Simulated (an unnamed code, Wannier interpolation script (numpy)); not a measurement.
**ZrH: cost and accuracy of the Hall conductivities**

Cheaper and tighter settings are run for ZrH. Which results move, and what do they cost?

Program: the unnamed code. Level of theory: LDA, plane waves, spinors with spin–orbit coupling; Wannier interpolation. Results are calculated unless marked as measured.

## (1) Starting point

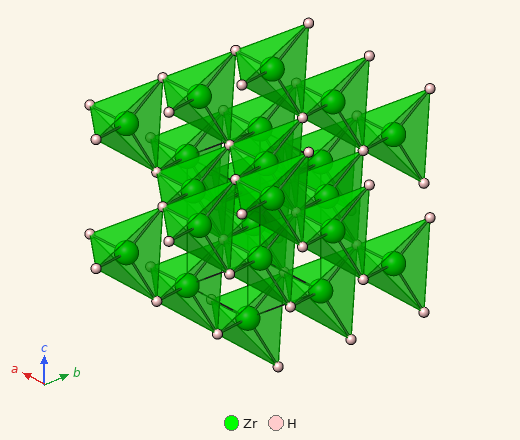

Start, viewed from a free direction; zirconium green, hydrogen pink. 2×2×1 cells are drawn. This picture shows the conventional cell, with its axes. Some periodic images of atoms are drawn too.

The cell is taken from the Materials Project. The cell comes from a database of computed structures and need not be a phase that has been made.

## (2) SCF on spinors, the unnamed code

A spin Hall current needs spin–orbit coupling here, so the states are spinors from the start. The run fixes the density and the energy scale for the windows of the Wannier step. A path through the zone is solved too, as a test for the model.

Input file input.yaml:

```yaml
crystal:
  lattice:
    - [-1.643908, 1.643908, 2.504399]
    - [1.643908, -1.643908, 2.504399]
    - [1.643908, 1.643908, -2.504399]
  atoms:
    - { symbol: Zr, position: [0.0, 0.0, 0.0] }
    - { symbol: H, position: [0.75, 0.25, 0.5] }
kpoints:
  mp_grid: { grid: [7, 7, 7] }
  band_path:
    path:
      - [0.0, 0.0, 0.0]
      - [0.0, 0.0, 0.5]
      - [0.25, 0.25, 0.25]
      - [0.0, 0.5, 0.0]
      - [0.0, 0.0, 0.0]
      - [0.5, 0.5, -0.5]
    npoints: 15
scf:
  occupations: { method: fermi_dirac, width: 0.05 }
  n_extra_bands: 17
  max_iter: 120
hamiltonian:
  xc: lda
magnetization:
  noncollinear: true
  spin_orbit: true
output:
  write_bands: true
  eigenvalues: true
checkpoint:
  write: ck
```

Started as:

```
dft run input.yaml --threads 4 --pin off --max-ram 9216MiB --backend cpu --events-out ev --progress --plain --runs-dir out
```

Numbers of over 12 decimals in the logs are rounded to 6 here.

What it wrote:

```text
scf.n_extra_bands = 17 over 13 filled bands (N_el = 13.0): the run solves 30 bands
Engine: dft, x86_64-unknown-linux-gnu
Pseudopotentials: kind: paw_fr
Pseudopotential: Zr, paw_fr, valence charge 12, recommended cutoff 420 eV (normal), Zr.paw#standard-fr
Pseudopotential: H, paw_fr, valence charge 1, recommended cutoff 420 eV (normal), H.paw#standard-fr
Functional definition: SPW92
[...]
k-point 0: bands = [... 9 lower, 4.0260, 11.9431, 11.9431, 12.5532, 12.5532, 12.6070, 12.6070, 14.0749, ... 13 higher]
  k-point 1: bands = [... 9 lower, 4.6223, 11.1884, 11.1913, 12.4525, 12.4556, 12.9020, 12.9067, 13.9422, ... 13 higher]
  k-point 2: bands = [... 9 lower, 5.8369, 9.8415, 9.8423, 12.5065, 12.5092, 13.8605, 13.9319, 13.9478, ... 13 higher]
  k-point 39: bands = [... 9 lower, 6.6281, 9.4425, 9.4448, 11.6614, 11.6911, 15.4877, 15.5021, 16.1739, ... 13 higher]
[key lines of the parts left out:]
SCF converged after 6 iterations
Magnetization: |M| = 0.0000 μB,  M = (+0.0000, +0.0000, +0.0000) μB
Free energy (F): -4094.645546 eV
Fermi energy:    11.811080 eV
```

Wall time 2.5 s (4 threads of Intel Xeon Platinum 8375C at 2.90GHz (Ice Lake), shared host); peak memory 0.47 GiB; 8.3 s of CPU time.

Numbers from this step:

```yaml
fermi_energy: 11.81 eV
```

The run, held to time reversal, converged; its Fermi energy lies at 11.81 eV on this program's zero.

## (3) Wannier functions

The dense sums are done on a tight-binding model made from this coarse mesh. The frozen window covers the Fermi energy, where the model has to be best; the outer window reaches high to give the trial orbitals states to project on.

Trial orbitals: Zr 5s, Zr 5p, Zr 4d and H 1s (20 spinor functions). The windows are counted from the Fermi energy of the run before: outer to 43.8 eV above it, frozen to 2.0 eV.

input.yaml, the sections that differ from step 2:

```yaml
kpoints:
  mp_grid: { grid: [7, 7, 7] }
checkpoint:
  read: ck
output:
  wannier:
    kmesh: [5, 5, 5]
    projections:
      - { species: Zr, l: s, shell: 5 }
      - { species: Zr, l: p, shell: 5 }
      - { species: Zr, l: d, shell: 4 }
      - { species: H, l: s, shell: 1 }
    seedname: w
    disentanglement: { window: [3.88, 55.61], frozen_window: [3.88, 13.81] }
# crystal, scf, hamiltonian, magnetization: as in step 2
```

What it wrote:

```text
Zr: the file doesn't list 5p, so it is added from the neutral free atom; the dataset's partial waves leave at most 3.6e-4 of an orbital's norm unspanned inside its sphere
[...]
Crystal: 2 atoms, lattice volume = 27.072 Å³
Basis set: ecut = 420 eV, 549 PW (Γ)
Bands: 30, of which v1, the nominal top of the filled ones, is band 13 counted from 1 (12 counted from 0)
[...]
k-point 0: bands = [... 9 lower, 4.0260, 11.9432, 11.9432, 12.5532, 12.5532, 12.6070, 12.6070, 14.0749, ... 13 higher]
  k-point 1: bands = [... 9 lower, 4.6223, 11.1884, 11.1913, 12.4525, 12.4557, 12.9021, 12.9068, 13.9423, ... 13 higher]
  k-point 2: bands = [... 9 lower, 5.8369, 9.8415, 9.8423, 12.5066, 12.5092, 13.8606, 13.9319, 13.9478, ... 13 higher]
  k-point 39: bands = [... 9 lower, 6.6281, 9.4425, 9.4448, 11.6614, 11.6911, 15.4877, 15.5022, 16.1740, ... 13 higher]
[key lines of the parts left out:]
SCF converged after 2 iterations
Magnetization: |M| = 0.0000 μB,  M = (+0.0000, +0.0000, +0.0000) μB
Free energy (F): -4094.645546 eV
Fermi energy:    11.811113 eV
```

It took 9.2 s on 4 threads; peak memory 0.66 GiB.

The run wrote the overlaps, projections and energies for the next step.

## (4) Berry-phase sums

Now the model is summed over the zone. Several meshes show the convergence; the finer ones use the symmetry of the state to skip equivalent points.

A script picks the subspace from the projections, lowers the spread by a short descent, and takes spin and orbital operators from the orthonormalised projections. Pairs of states closer than 0.02 eV are damped in the spin and orbital sums (the key broadening serves the optics alone). Meshes are rounded to multiples of the Wannier mesh, and the results are averaged over the point group, which imposes its zeros and equalities. The tops of the windows are set anew from the energies on the Wannier mesh. The key l_leaves_out drops the listed p shells from the orbital operator. 

Input file berry.in:

```
seed = w
model = projections
fermi_energy = 11.81108
temperature = 300
threads = 4
electrons = 5
meshes = 30 30 30  65 65 65  95 95 95
reduce_mesh = true
outer_window = 3.88 55.60
frozen_window = 3.88 13.81
subspace_iterations = 15
spread_steps = 150
start = atomic
l_leaves_out = 2  # p shells of the metals
broadening = 0.2
plane = -0.0 -0.5 -0.5  0 1 0  0 0 1
plane_points = 61
node_window = 0.2
node_mesh = 14
bands_file = bands.tsv
path = 0 0 0  0 -0 0.5  0.25 0.25 0.25  0 0.5 -0  0 0 0  0.5 0.5 -0.5
check_window = 1.5
```

Started as:

```
python berry.py berry.in
```

What it wrote:

```text
Wannier interpolation of Berry-phase quantities

 bands 68, functions 20, k-points 125 (5 5 5), neighbours 10
 states in the outer window: 50 to 58; frozen: 6 to 10
 subspace: Omega_I = 18.7577 A^2 after 15 iterations; least singular value of the projections 8.25e-02; spread descent 150 steps; share on the trial orbitals 0.9775
 total spread 23.2930 A^2
   n      centre (A)                     spread (A^2)
   1   -0.0654    0.3607   -0.5938     1.2688
   2    0.4312    0.6869   -0.2517     1.2226
   3   -0.0023   -0.0016    0.8512     1.2111
   4   -0.0015    0.0252    0.8544     1.2084
   5   -0.6194    0.5676    0.1267     1.2112
   6   -0.6252    0.5649    0.1081     1.2086
[...]
sums are averaged over 16 operations of the point group (8 with time reversal)
 Fermi level of the model for 5 electrons at 300 K: 11.7799 eV (-31 meV from the typed one)

 bands on the path within 1.5 eV of the Fermi level: miss against the run's own, r.m.s. 23.4 meV, largest 86 meV (609 levels)
 model ready after 20 s

 anomalous Hall conductivity at the Fermi level (S/cm)
   mesh            T = 0: yz          zx          xy    |  T: yz          zx          xy       seconds   points summed
   30   30   30          0.0         0.0         0.0  |         0.0         0.0         0.0       5.4     27000
   65   65   65          0.0         0.0         0.0  |         0.0         0.0         0.0       5.0     24500
   95   95   95          0.0         0.0         0.0  |         0.0         0.0         0.0      12.4     68750
 mesh 30 30 30: spin Hall z:xy x:yz y:zx     -71.4    -120.6    -120.1; orbital    3042.4    2174.2    2968.1; Nernst   0.000   0.000   0.000
 mesh 65 65 65: spin Hall z:xy x:yz y:zx     -83.1    -131.4    -117.3; orbital    3042.4    2176.6    2967.8; Nernst   0.000   0.000   0.000
 mesh 95 95 95: spin Hall z:xy x:yz y:zx     -83.3    -131.0    -115.2; orbital    3042.6    2176.6    2967.9; Nernst   0.000   0.000   0.000
 largest part removed by the averaging on the shifted mesh 30 30 30 (noise of model and mesh): ahc 4, shc 20, ohc 10

 at the Fermi level, T = 300 K: states below 5.000, density of states 1.536 /eV a cell
[...]
plasma energies xx yy zz (eV):    4.033    4.033    5.292
[...]
spin Hall conductivity ((hbar/e) S/cm); rows current, columns field
   x         0.0        0.0        0.0
             0.0        0.0     -131.0
             0.0      115.2        0.0
   y         0.0        0.0      131.0
             0.0        0.0        0.0
          -115.2        0.0        0.0
   z         0.0      -83.3        0.0
            83.3        0.0        0.0
             0.0        0.0        0.0
 orbital (atom-centred) Hall conductivity ((hbar/e) S/cm); rows current, columns field
   x         0.0        0.0        0.0
             0.0        0.0     2176.6
             0.0    -2967.9        0.0
   y         0.0        0.0    -2176.6
             0.0        0.0        0.0
          2967.9        0.0        0.0
   z         0.0     3042.6        0.0
         -3042.6        0.0        0.0
             0.0        0.0        0.0
 Berry curvature dipole D_ab:   0.0000  -0.0327   0.0000  -0.0327   0.0000   0.0000   0.0000   0.0000   0.0000

[...]
curvature map on 61 x 61 points: largest |Omega| x y z (A^2)       44.4       49.7       25.0

 touching points of neighbouring bands within 0.2 eV: 9 found (1 s; the search isn't exhaustive)
    k (fractional)              lower band  E-EF (eV)  Chern number
   0.0000   0.0000   0.0000        3       0.163 line or unresolved
  -0.0196   0.4778   0.0817        5       0.195 line or unresolved
  -0.0601   0.0849  -0.0404        3       0.183 line or unresolved
   0.0446  -0.0009  -0.0156        3       0.140 line or unresolved
  -0.0946   0.4029  -0.3971        5       0.097 line or unresolved
  -0.1597   0.2145  -0.2669        5       0.131 line or unresolved
   0.3208   0.2495  -0.2744        5       0.117 line or unresolved
  -0.4000  -0.4000   0.4000        5      -0.072 line or unresolved
   0.4000   0.4000  -0.4000        5      -0.072 line or unresolved

 done after 46 s
```

Wall time 46 s (4 threads); peak memory 0.47 GiB; 2 min of CPU time.

Counting electrons on the dense mesh moves the Fermi energy by -31 meV from the typed one; the mesh and smearing of the self-consistent run and the miss of the model all enter. All sums of the script use the moved value.

The model follows the run's bands within 1.5 eV of the Fermi energy to 23 meV r.m.s. and 86 meV at worst, inside the 50 and 400 meV that were set as limits.

On the meshes from coarse to fine the spin Hall component z:xy at 300 K reads -71, -83 and -83 (hbar/e) S/cm. The last step changes it by under 1 %.

T = 300 K, mesh [95, 95, 95]. Table of spin Hall conductivity by shift of the Fermi energy, zero at the neutral filling; values in (hbar/e) S/cm:

| shift of the Fermi energy (eV) | z:xy | x:yz | y:zx |
| --- | --- | --- | --- |
| -1.4 | 82.5 | 93.7 | 54.3 |
| -1.2 | 84.8 | 100 | 80.8 |
| -1.0 | 88.3 | 91.4 | 68.4 |
| -0.8 | 122 | 90.4 | 48.3 |
| -0.6 | -57.9 | 26.0 | 33.1 |
| -0.4 | -148 | -97.1 | -38.9 |
| -0.2 | -145 | -133 | -103 |
| 0.0 | -83.3 | -131 | -115 |
| 0.2 | -80.6 | -158 | -165 |
| 0.4 | -205 | -291 | -299 |
| 0.6 | -507 | -452 | -471 |
| 0.8 | -596 | -423 | -470 |
| 1.0 | -457 | -544 | -626 |
| 1.2 | -359 | -194 | -253 |
| 1.4 | -189 | -85.9 | -127 |

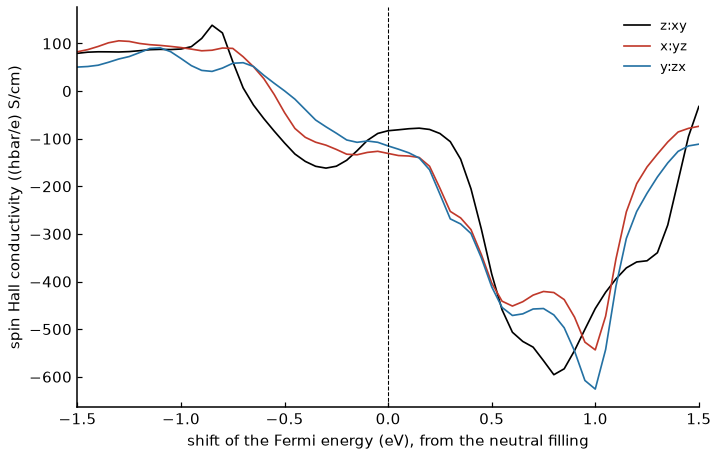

Spin Hall conductivity, plotted against shift of the Fermi energy.

## (5) SCF on spinors, the unnamed code

The chain is run anew with the self-consistent mesh, the Wannier mesh and the top of the frozen window raised together, so their effects aren't told apart.

input.yaml, the sections that differ from step 3:

```yaml
kpoints:
  mp_grid: { grid: [9, 9, 9] }
  band_path:
    path:
      - [0.0, 0.0, 0.0]
      - [0.0, 0.0, 0.5]
      - [0.25, 0.25, 0.25]
      - [0.0, 0.5, 0.0]
      - [0.0, 0.0, 0.0]
      - [0.5, 0.5, -0.5]
    npoints: 15
output:
  write_bands: true
  eigenvalues: true
checkpoint:
  write: ck
# crystal, scf, hamiltonian, magnetization: as in step 3
```

Started as:

```
dft run input.yaml --threads 4 --pin off --max-ram 9216MiB --backend cpu --events-out ev --progress --plain --runs-dir out
```

What it wrote:

```text
[...]
Crystal: 2 atoms, lattice volume = 27.072 Å³
Basis set: ecut = 420 eV, 549 PW (Γ)
Bands: 30, of which v1, the nominal top of the filled ones, is band 13 counted from 1 (12 counted from 0)
Symmetry: 8 space group operations + 8 with time reversal
[...]
k-points: 75 of 729 (time reversal used)
Projection manifold: j_resolved (fully-relativistic pseudo-atomic orbitals)
[...]
k-point 0: bands = [... 9 lower, 4.0280, 11.9484, 11.9484, 12.5527, 12.5527, 12.6065, 12.6065, 14.0760, ... 13 higher]
  k-point 1: bands = [... 9 lower, 4.3999, 11.5857, 11.5898, 12.2586, 12.2602, 12.7728, 12.7758, 14.1167, ... 13 higher]
  k-point 2: bands = [... 9 lower, 5.3089, 10.3211, 10.3222, 13.0740, 13.0786, 13.1930, 13.2059, 13.3890, ... 13 higher]
  k-point 74: bands = [... 9 lower, 6.6149, 9.3160, 9.3169, 11.7232, 11.7452, 15.7314, 15.7483, 16.2483, ... 13 higher]
[key lines of the parts left out:]
SCF converged after 6 iterations
Magnetization: |M| = 0.0000 μB,  M = (+0.0000, +0.0000, +0.0000) μB
Free energy (F): -4094.647669 eV
Fermi energy:    11.802047 eV
```

Run time: 3.5 s. Hardware: 4 threads; peak memory 0.52 GiB.

This step gave:

```yaml
fermi_energy: 11.80 eV
```

The run, held to time reversal, converged; its Fermi energy lies at 11.80 eV on this program's zero.

Against the run before, the free energy moves by -1.1 meV an atom.

## (6) The Wannier set

The Wannier step is made anew for this run.

Trial orbitals: Zr 5s, Zr 5p, Zr 4d and H 1s (20 spinor functions). The windows are counted from the Fermi energy of the run before: outer to 43.8 eV above it, frozen to 3.0 eV.

input.yaml, the sections that differ from step 5:

```yaml
kpoints:
  mp_grid: { grid: [9, 9, 9] }
checkpoint:
  read: ck
output:
  wannier:
    kmesh: [6, 6, 6]
    projections:
      - { species: Zr, l: s, shell: 5 }
      - { species: Zr, l: p, shell: 5 }
      - { species: Zr, l: d, shell: 4 }
      - { species: H, l: s, shell: 1 }
    seedname: w
    disentanglement: { window: [3.88, 55.61], frozen_window: [3.88, 14.8] }
# crystal, scf, hamiltonian, magnetization: as in step 5
```

What it wrote:

```text
[...]
Crystal: 2 atoms, lattice volume = 27.072 Å³
Basis set: ecut = 420 eV, 549 PW (Γ)
Bands: 30, of which v1, the nominal top of the filled ones, is band 13 counted from 1 (12 counted from 0)
Symmetry: 8 space group operations + 8 with time reversal
[...]
k-points: 75 of 729 (time reversal used)
Projection manifold: j_resolved (fully-relativistic pseudo-atomic orbitals)
[...]
k-point 0: bands = [... 9 lower, 4.0280, 11.9484, 11.9484, 12.5527, 12.5527, 12.6065, 12.6065, 14.0761, ... 13 higher]
  k-point 1: bands = [... 9 lower, 4.3999, 11.5857, 11.5898, 12.2587, 12.2602, 12.7728, 12.7758, 14.1167, ... 13 higher]
  k-point 2: bands = [... 9 lower, 5.3089, 10.3211, 10.3222, 13.0740, 13.0787, 13.1931, 13.2059, 13.3890, ... 13 higher]
  k-point 74: bands = [... 9 lower, 6.6149, 9.3160, 9.3169, 11.7233, 11.7453, 15.7315, 15.7484, 16.2484, ... 13 higher]
[key lines of the parts left out:]
SCF converged after 2 iterations
Magnetization: |M| = 0.0000 μB,  M = (+0.0000, +0.0000, +0.0000) μB
Free energy (F): -4094.647669 eV
Fermi energy:    11.802082 eV
```

It took 19 s on 4 threads; peak memory 0.88 GiB; 44 s of CPU time.

The run wrote the overlaps, projections and energies for the next step.

## (7) Sums over the zone

The script again builds its own model from the overlaps and sums it.

berry.in: that of step 4 with these lines changed.

```diff
@@ -2,3 +2,3 @@
 model = projections
-fermi_energy = 11.81108
+fermi_energy = 11.80205
 temperature = 300
@@ -6,6 +6,6 @@
 electrons = 5
-meshes = 30 30 30  65 65 65  95 95 95
+meshes = 30 30 30  66 66 66  96 96 96
 reduce_mesh = true
-outer_window = 3.88 55.60
-frozen_window = 3.88 13.81
+outer_window = 3.88 55.04
+frozen_window = 3.88 14.80
 subspace_iterations = 15
```

Started as:

```
python berry.py berry.in
```

What it wrote:

```text
Wannier interpolation of Berry-phase quantities

 bands 66, functions 20, k-points 216 (6 6 6), neighbours 10
 states in the outer window: 50 to 57; frozen: 6 to 12
 subspace: Omega_I = 19.5390 A^2 after 15 iterations; least singular value of the projections 8.28e-02; spread descent 150 steps; share on the trial orbitals 0.9825
 total spread 24.5388 A^2
   n      centre (A)                     spread (A^2)
   1   -0.1409    0.0324    0.8660     1.2800
   2    0.0771    0.0625    0.8353     1.2903
   3    0.0212    0.2743   -0.7975     1.2900
   4   -0.0519    0.3016   -0.7413     1.3003
   5    0.6399    0.5287    0.1501     1.2897
   6   -0.6213    0.5658    0.1212     1.2816
[...]
sums are averaged over 16 operations of the point group (8 with time reversal)
 Fermi level of the model for 5 electrons at 300 K: 11.7806 eV (-21 meV from the typed one)

 bands on the path within 1.5 eV of the Fermi level: miss against the run's own, r.m.s. 7.5 meV, largest 40 meV (611 levels)
 model ready after 63 s

 anomalous Hall conductivity at the Fermi level (S/cm)
   mesh            T = 0: yz          zx          xy    |  T: yz          zx          xy       seconds   points summed
   30   30   30          0.0         0.0         0.0  |         0.0         0.0         0.0      11.0     27000
   66   66   66          0.0         0.0         0.0  |         0.0         0.0         0.0       8.4     27216
   96   96   96          0.0         0.0         0.0  |         0.0         0.0         0.0      23.8     75384
 mesh 30 30 30: spin Hall z:xy x:yz y:zx     -73.7    -125.1    -109.3; orbital    3032.3    2185.3    2941.7; Nernst   0.000   0.000   0.000
 mesh 66 66 66: spin Hall z:xy x:yz y:zx     -77.2    -121.2    -102.9; orbital    3033.1    2185.7    2942.1; Nernst   0.000   0.000   0.000
 mesh 96 96 96: spin Hall z:xy x:yz y:zx     -77.5    -120.9    -101.9; orbital    3033.1    2185.6    2941.9; Nernst   0.000   0.000   0.000
 largest part removed by the averaging on the shifted mesh 30 30 30 (noise of model and mesh): ahc 5, shc 8, ohc 9

 at the Fermi level, T = 300 K: states below 5.000, density of states 1.528 /eV a cell
[...]
plasma energies xx yy zz (eV):    4.023    4.023    5.315
[...]
spin Hall conductivity ((hbar/e) S/cm); rows current, columns field
   x         0.0        0.0        0.0
             0.0        0.0     -120.9
             0.0      101.9        0.0
   y         0.0        0.0      120.9
             0.0        0.0        0.0
          -101.9        0.0        0.0
   z         0.0      -77.5        0.0
            77.5        0.0        0.0
             0.0        0.0        0.0
 orbital (atom-centred) Hall conductivity ((hbar/e) S/cm); rows current, columns field
   x         0.0        0.0        0.0
             0.0        0.0     2185.6
             0.0    -2941.9        0.0
   y         0.0        0.0    -2185.6
             0.0        0.0        0.0
          2941.9        0.0        0.0
   z         0.0     3033.1        0.0
         -3033.1        0.0        0.0
             0.0        0.0        0.0
 Berry curvature dipole D_ab:   0.0000  -0.0373   0.0000  -0.0373   0.0000   0.0000   0.0000   0.0000   0.0000

[...]
curvature map on 61 x 61 points: largest |Omega| x y z (A^2)       10.6       10.7        7.9

 touching points of neighbouring bands within 0.2 eV: 6 found (2 s; the search isn't exhaustive)
    k (fractional)              lower band  E-EF (eV)  Chern number
   0.0162   0.0129  -0.0143        3       0.153 line or unresolved
   0.4986   0.0549  -0.0185        5       0.199 line or unresolved
  -0.3333  -0.3333   0.3333        5      -0.056 line or unresolved
   0.3333   0.3333  -0.3333        5      -0.056 line or unresolved
  -0.5000  -0.5000   0.5000        5       0.077 line or unresolved
  -0.4162  -0.4353   0.4299        5      -0.012 line or unresolved

 done after 110 s
```

Run time: 1.8 min. Hardware: 4 threads; peak memory 0.73 GiB.

Counting electrons on the dense mesh moves the Fermi energy by -21 meV from the typed one; the mesh and smearing of the self-consistent run and the miss of the model all enter. All sums of the script use the moved value.

The model follows the run's bands within 1.5 eV of the Fermi energy to 7.5 meV r.m.s. and 40 meV at worst, inside the 50 and 400 meV that were set as limits.

On the meshes from coarse to fine the spin Hall component z:xy at 300 K reads -74, -77 and -78 (hbar/e) S/cm. The last step changes it by under 1 %, so at the Fermi energy the sum has settled for this model.

[end of part 1 of 2]

[Logs and program files are shortened in this print: banners, set-up blocks, solver, clock and traceback lines can be left out without a mark of their own.]

[Logs are printed without paths, hosts, clocks, repeated set-up lines and the standing remarks that a program may print on its own settings, such as how far it seeks lower states.]

[Hosts, paths, dates, database ids (printed as entryN), source tags and the programs' standing remarks are cut or masked in the printed files.]

[Where a cell is said to come from a database of computed structures, the database is the Materials Project.]

[Lattice constants of own cells that a recipe calls measured were typed without a cited source.]
